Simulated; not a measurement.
**C₂H₂Cl₃F₃OTi: single points with varied inputs**

Aim: run C₂H₂Cl₃F₃OTi under a spread of inputs, and see what each costs and gives.

Computed with an electronic-structure code, Gaussian basis. Level: the settings change from run to run.

### Step 1. The molecule

The structure was relaxed beforehand with PBE0-D4 in a triple-zeta def2 set.

SMILES `FC(F)(F)C[O][Ti]([Cl])([Cl])[Cl]`, 12 atoms, charge 0, spin multiplicity 1.

Atoms are counted from 1 here; the program's logs count them from 0.

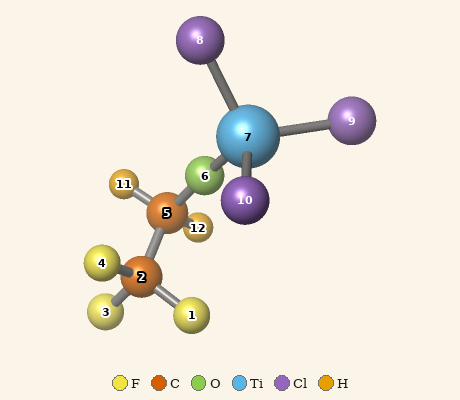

The geometry (fluorine yellow, carbon orange, oxygen green, titanium blue, chlorine purple, hydrogen amber); atoms are numbered from 1 in the order of the file.

### Step 2. wB97M-V/def2-TZVP

This run has coordinates scaled by 0.92.

Contents of in.yaml:

```yaml
crystal:
  periodic: [false, false, false]
  atoms:
    - {symbol: F, position_ang: [0.175134, -0.671720, -1.890625]}
    - {symbol: C, position_ang: [-0.398920, -1.246760, -0.972680]}
    - {symbol: F, position_ang: [-1.236473, -2.004815, -1.457717]}
    - {symbol: F, position_ang: [0.430902, -1.923731, -0.375901]}
    - {symbol: C, position_ang: [-1.036547, -0.343720, -0.118260]}
    - {symbol: O, position_ang: [-0.195004, 0.453364, 0.399936]}
    - {symbol: Ti, position_ang: [1.021418, 1.329944, 0.954556]}
    - {symbol: Cl, position_ang: [1.135687, 1.083775, 2.942368]}
    - {symbol: Cl, position_ang: [0.679854, 3.257891, 0.515731]}
    - {symbol: Cl, position_ang: [2.717860, 0.717623, 0.090005]}
    - {symbol: H, position_ang: [-1.506251, -0.870634, 0.599196]}
    - {symbol: H, position_ang: [-1.716821, 0.167908, -0.655329]}
basis:
  gaussian: {orbitals: def2-TZVP}
hamiltonian: {xc: {name: wB97M-V}}
```

The run is started by

```
> dft run in.yaml --threads 4 --pin off --events-out ev --progress --plain --max-ram 46080MiB --backend cuda --devices 0, --max-vram 37GiB
```

Output, cut to the lines that bear on the results:

```text
Functional definition: wB97M-V
  name "wB97M-V"
  cite "Mardirossian & Head-Gordon, J. Chem. Phys. 144, 214110 (2016) doi:10.1063/1.4952647"
  cite "Becke, J. Chem. Phys. 107, 8554 (1997) doi:10.1063/1.475007"
  cite "Vydrov & Van Voorhis, J. Chem. Phys. 133, 244103 (2010) doi:10.1063/1.3521275"
  # Of w^i u^j: cxij and so on, Table III.
[...]
  gx(w, u) = 1 - cx + cx01*u + cx10*w
  gss(w, u) = css00 + css04*u^4 + css10*w + css20*w^2 + css43*w^4*u^3
  gos(w, u) = cos00 + cos10*w + (cos20 + cos21*u)*w^2 + (cos60 + cos61*u)*w^6
[...]
      + integral(e_c_pw_mod_opposite_spin*gos(b97_w_opposite, b97_u_opposite)) + vv10(b, c)
2307 factors; their error is unknown
433 factors; integrals over basis functions are off by at most 5.4e-6 eV
[...]
mean field -72990.73449785 eV, -2682.3600178992 hartree, gradient 7.7e-5 eV, S^2 0.000000; 0 other end points of the search recorded, 0 dependent functions left out
reference -72990.73455357 eV, -2682.3600199470 hartree; 61, 61 occupied and 293, 293 virtual orbitals, 2307 factors
Total energy: -72990.73455357 eV, -2682.3600199470 hartree
```

Wall time 3.2 s (1 × H100 (card shared with other runs) with 4 threads of AMD EPYC 7R13, shared host).

### Step 3. RPA/aug-pcseg-2

This run has the search for lower states set to light.

Contents of in.yaml:

```yaml
crystal:
  periodic: [false, false, false]
  atoms:
    - {symbol: F, position_ang: [0.190364, -0.730131, -2.055027]}
    - {symbol: C, position_ang: [-0.433609, -1.355174, -1.057261]}
    - {symbol: F, position_ang: [-1.343993, -2.179147, -1.584475]}
    - {symbol: F, position_ang: [0.468371, -2.091012, -0.408588]}
    - {symbol: C, position_ang: [-1.126682, -0.373609, -0.128543]}
    - {symbol: O, position_ang: [-0.211960, 0.492787, 0.434713]}
    - {symbol: Ti, position_ang: [1.110237, 1.445591, 1.037561]}
    - {symbol: Cl, position_ang: [1.234442, 1.178016, 3.198226]}
    - {symbol: Cl, position_ang: [0.738972, 3.541186, 0.560577]}
    - {symbol: Cl, position_ang: [2.954196, 0.780026, 0.097832]}
    - {symbol: H, position_ang: [-1.637229, -0.946341, 0.651300]}
    - {symbol: H, position_ang: [-1.866109, 0.182509, -0.712314]}
basis:
  gaussian: {orbitals: aug-pcseg-2}
hamiltonian: {xc: {name: HF}}
correlation: {method: rpa}
scf: {lower_state_search: light}
```

Launched as before.

Output:

```text
Functional definition: HF
  name "HF"
  cite "Fock, Z. Phys. 61, 126 (1930) doi:10.1007/BF01340294"
  parent pbe
  exchange = exact_x
  correlation = 0
3671 factors; integrals over basis functions are off by at most 1.2e-3 eV
mean field evaluation 1: about -72848.4388 eV, gradient 6.7e1 eV
mean field evaluation 2: about -72848.6474 eV, gradient 6.7e1 eV
mean field evaluation 4: about -72857.3001 eV, gradient 1.3e1 eV
mean field evaluation 8: about -72857.6545 eV, gradient 1.0e0 eV
mean field -72857.65975285 eV, -2677.4696112219 hartree, gradient 8.6e-6 eV, S^2 0.000000; 0 other end points of the search recorded, 0 dependent functions left out
26 core orbitals not correlated: weight in the atoms' cores, before any rotation towards them, 1.000 or more for the frozen orbitals, at most 0.000 for the correlated occupied ones
reference -72857.65975285 eV, -2677.4696112219 hartree; 35, 35 occupied and 492, 492 virtual orbitals, 3671 factors
Total energy: -72927.66076920 eV, -2680.0421011242 hartree
```

It took 8 s on 1 × H100 (card shared with other runs) with 4 threads of AMD EPYC 7R13, shared host; peak host memory 4.5 GiB.

### Step 4. wB97M-V/def2-mTZVP

This run has atoms shaken by 0.08 Å.

Contents of in.yaml:

```yaml
crystal:
  periodic: [false, false, false]
  atoms:
    - {symbol: F, position_ang: [0.064993, -0.775582, -2.072652]}
    - {symbol: C, position_ang: [-0.489274, -1.254276, -1.062234]}
    - {symbol: F, position_ang: [-1.545490, -2.078221, -1.508465]}
    - {symbol: F, position_ang: [0.336736, -2.246374, -0.427131]}
    - {symbol: C, position_ang: [-1.132136, -0.531248, -0.227385]}
    - {symbol: O, position_ang: [-0.062720, 0.407845, 0.469090]}
    - {symbol: Ti, position_ang: [1.018167, 1.464490, 0.956400]}
    - {symbol: Cl, position_ang: [1.133667, 1.129195, 3.145638]}
    - {symbol: Cl, position_ang: [0.739968, 3.476548, 0.601928]}
    - {symbol: Cl, position_ang: [2.892114, 0.697975, -0.057430]}
    - {symbol: H, position_ang: [-1.795811, -0.908575, 0.659191]}
    - {symbol: H, position_ang: [-1.847569, 0.091857, -0.785485]}
basis:
  gaussian: {orbitals: def2-mTZVP}
hamiltonian: {xc: {name: wB97M-V}}
output: {forces: true}
```

The run is started by

```
> dft run in.yaml --threads 4 --pin off --events-out ev --progress --plain --max-ram 46080MiB --backend cpu
```

Output, cut to the lines that bear on the results:

```text
Functional definition: wB97M-V
  name "wB97M-V"
  cite "Mardirossian & Head-Gordon, J. Chem. Phys. 144, 214110 (2016) doi:10.1063/1.4952647"
  cite "Becke, J. Chem. Phys. 107, 8554 (1997) doi:10.1063/1.475007"
  cite "Vydrov & Van Voorhis, J. Chem. Phys. 133, 244103 (2010) doi:10.1063/1.3521275"
  # Of w^i u^j: cxij and so on, Table III.
[...]
  gx(w, u) = 1 - cx + cx01*u + cx10*w
  gss(w, u) = css00 + css04*u^4 + css10*w + css20*w^2 + css43*w^4*u^3
  gos(w, u) = cos00 + cos10*w + (cos20 + cos21*u)*w^2 + (cos60 + cos61*u)*w^6
[...]
      + integral(e_c_pw_mod_opposite_spin*gos(b97_w_opposite, b97_u_opposite)) + vv10(b, c)
1965 factors; integrals over basis functions are off by at most 1.0e-3 eV
473 factors; integrals over basis functions are off by at most 4.4e-6 eV
[...]
Atom 2 at    -1.545490    -2.078221    -1.508465 Å, force     0.181354     0.119556    -0.582518 eV/Å
Atom 3 at     0.336736    -2.246374    -0.427131 Å, force    -0.498597     2.143537    -1.067678 eV/Å
Atom 4 at    -1.132136    -0.531248    -0.227385 Å, force    -5.336401     9.784331    10.438019 eV/Å
Atom 5 at    -0.062720     0.407845     0.469090 Å, force    -7.127675    -5.363487    -3.663830 eV/Å
Atom 6 at     1.018167     1.464490     0.956400 Å, force     6.199967     0.620900     2.854490 eV/Å
Atom 7 at     1.133667     1.129195     3.145638 Å, force     0.033256     0.089803    -0.061743 eV/Å
Atom 8 at     0.739968     3.476548     0.601928 Å, force    -0.709121     2.911872    -0.741098 eV/Å
Atom 9 at     2.892114     0.697975    -0.057430 Å, force    -0.482823     0.371501     0.292355 eV/Å
Atom 10 at    -1.795811    -0.908575     0.659191 Å, force     1.933238    -0.148887    -1.875655 eV/Å
Atom 11 at    -1.847569     0.091857    -0.785485 Å, force     0.539384     0.338049     0.226452 eV/Å
Dipole moment:    -1.014115     0.058578    -0.304426 e Å
```

Run time: 24 s. Hardware: 4 threads of AMD EPYC 7R13, shared host; peak memory 1.3 GiB.

Largest force 15.270 eV/Å, dipole 5.09 D.

### Step 5. rPW86-PBE/aug-cc-pVDZ

Contents of in.yaml:

```yaml
crystal:
  periodic: [false, false, false]
  atoms:
    - {symbol: F, position_ang: [0.190364, -0.730131, -2.055027]}
    - {symbol: C, position_ang: [-0.433609, -1.355174, -1.057261]}
    - {symbol: F, position_ang: [-1.343993, -2.179147, -1.584475]}
    - {symbol: F, position_ang: [0.468371, -2.091012, -0.408588]}
    - {symbol: C, position_ang: [-1.126682, -0.373609, -0.128543]}
    - {symbol: O, position_ang: [-0.211960, 0.492787, 0.434713]}
    - {symbol: Ti, position_ang: [1.110237, 1.445591, 1.037561]}
    - {symbol: Cl, position_ang: [1.234442, 1.178016, 3.198226]}
    - {symbol: Cl, position_ang: [0.738972, 3.541186, 0.560577]}
    - {symbol: Cl, position_ang: [2.954196, 0.780026, 0.097832]}
    - {symbol: H, position_ang: [-1.637229, -0.946341, 0.651300]}
    - {symbol: H, position_ang: [-1.866109, 0.182509, -0.712314]}
basis:
  gaussian: {orbitals: aug-cc-pVDZ}
hamiltonian: {xc: {name: rPW86-PBE}}
output: {forces: true}
```

The run is started by

```
> dft run in.yaml --threads 4 --pin off --events-out ev --progress --plain --max-ram 46080MiB --backend cuda --devices 0, --max-vram 37GiB
```

Output, cut to the lines that bear on the results:

```text
Functional definition: rPW86-PBE
  name "rPW86-PBE"
  cite "Murray, Lee & Langreth, J. Chem. Theory Comput. 5, 2754 (2009) doi:10.1021/ct900365q"
  cite "Perdew, Burke & Ernzerhof, Phys. Rev. Lett. 77, 3865 (1996) doi:10.1103/PhysRevLett.77.3865"
  parent pbe
[...]
2818 factors; their error is unknown
[...]
mean field -73064.65284211 eV, -2685.0764669471 hartree, gradient 4.6e-5 eV, S^2 0.000000; 0 other end points of the search recorded, 0 dependent functions left out
[...]
reference -73064.65305670 eV, -2685.0764748332 hartree; 61, 61 occupied and 235, 235 virtual orbitals, 2818 factors
Total energy: -73064.65305670 eV, -2685.0764748332 hartree
Atom 0 at     0.190364    -0.730131    -2.055027 Å, force     0.785346     0.825534    -1.287644 eV/Å
Atom 1 at    -0.433609    -1.355174    -1.057261 Å, force    -0.479697     0.689541     0.649769 eV/Å
Atom 2 at    -1.343993    -2.179147    -1.584475 Å, force    -1.203826    -1.063635    -0.676420 eV/Å
Atom 3 at     0.468371    -2.091012    -0.408588 Å, force     1.149698    -0.949280     0.859556 eV/Å
Atom 4 at    -1.126682    -0.373609    -0.128543 Å, force    -0.450874    -0.205395    -0.095385 eV/Å
Atom 5 at    -0.211960     0.492787     0.434713 Å, force    -0.314663    -0.032864     0.000166 eV/Å
Atom 6 at     1.110237     1.445591     1.037561 Å, force     0.466353     0.363583     0.234785 eV/Å
Atom 7 at     1.234442     1.178016     3.198226 Å, force     0.036634    -0.082381     0.667138 eV/Å
Atom 8 at     0.738972     3.541186     0.560577 Å, force    -0.115718     0.645337    -0.147479 eV/Å
Atom 9 at     2.954196     0.780026     0.097832 Å, force     0.591823    -0.199294    -0.290130 eV/Å
Atom 10 at    -1.637229    -0.946341     0.651300 Å, force    -0.193136    -0.189506     0.277535 eV/Å
Atom 11 at    -1.866109     0.182509    -0.712314 Å, force    -0.271939     0.198360    -0.191889 eV/Å
Dipole moment:    -0.540042    -0.134196    -0.026869 e Å
```

Run time: 3.7 s. Hardware: 1 × H100 (card shared with other runs) with 4 threads of AMD EPYC 7R13, shared host.

Largest force 1.743 eV/Å, dipole 2.68 D.

### Step 6. B97/cc-pVDZ

Options: high accuracy.

Edit in.yaml of step 5 so:

```diff
@@ -16,4 +16,4 @@
 basis:
-  gaussian: {orbitals: aug-cc-pVDZ}
-hamiltonian: {xc: {name: rPW86-PBE}}
-output: {forces: true}
+  gaussian: {orbitals: cc-pVDZ}
+hamiltonian: {xc: {name: B97}}
+accuracy: high
```

The run is started by

```
> dft run in.yaml --threads 4 --pin off --events-out ev --progress --plain --max-ram 46080MiB --backend cpu
```

Output, cut to the lines that bear on the results:

```text
Functional definition: B97
  name "B97"
  cite "Becke, J. Chem. Phys. 107, 8554 (1997) doi:10.1063/1.475007"
[...]
      + integral(e_c_pw_opposite_spin*poly(b97_u_opposite, cos0, cos1, cos2))
4505 factors; integrals over basis functions are off by at most 8.4e-9 eV
[...]
mean field -72984.81260514 eV, -2682.1423923562 hartree, gradient 3.4e-8 eV, S^2 0.000000; 0 other end points of the search recorded, 0 dependent functions left out
reference -72984.81260947 eV, -2682.1423925152 hartree; 61, 61 occupied and 130, 130 virtual orbitals, 4505 factors
Total energy: -72984.81260947 eV, -2682.1423925152 hartree
```

It took 36 s on 4 threads of AMD EPYC 7R13, shared host; peak memory 2.1 GiB.

(Part 1 of 2 ends here.)
